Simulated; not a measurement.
# Phonons of Sc₃InN

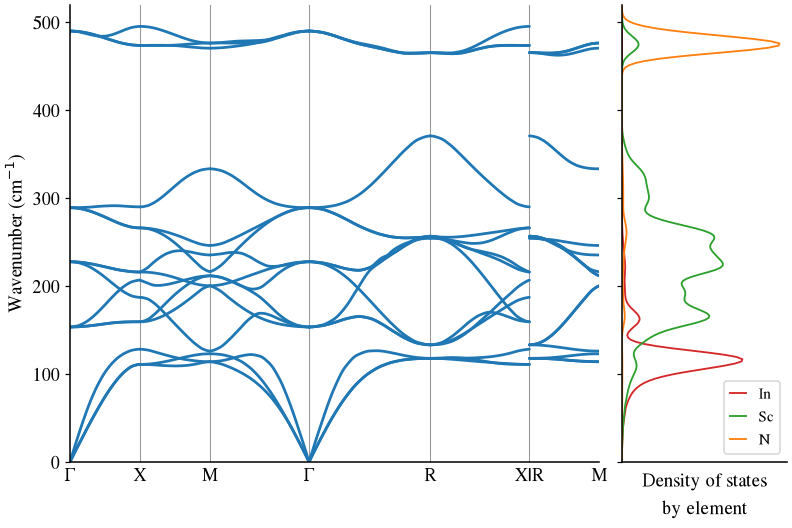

Sc₃InN, cubic, space group Pm3̄m (No. 221); a = 4.416 Å. The plot shows phonons computed with PBEsol by density-functional perturbation theory on 4 × 4 × 4 wavevectors (a plane-wave cutoff of 420 eV and 8 × 8 × 8 k-points), at the computed lattice constants. The density of states is smoothed a little.

The primitive cell holds five atoms, which makes 15 branches: three acoustic ones and 12 optical ones. The highest frequency on these lines is 495 cm⁻¹, at X. Between 371 and 463 cm⁻¹ there are no modes; this gap parts the lower 12 branches from the upper 3. Under the gap Sc carries about 75 % of the kinetic energy, over it N carries about 90 %. The density of states peaks near 476 cm⁻¹; half of all modes lie below 223 cm⁻¹. Along Γ–X, for example, the two lowest branches coincide: they are the transverse acoustic pair, which reaches 111 cm⁻¹ at X. With these modes the heat capacity at 300 K is 87 % of the Dulong–Petit value. The zero-point energy comes to 47 meV per atom.

Cost of the run (DFPT phonons, PBEsol, Sc3InN, 5 atoms, k-mesh 8×8×8, cutoff 420 eV, q-mesh 4×4×4): 17 min of wall time on 4 threads of Arm Neoverse V2, shared host.
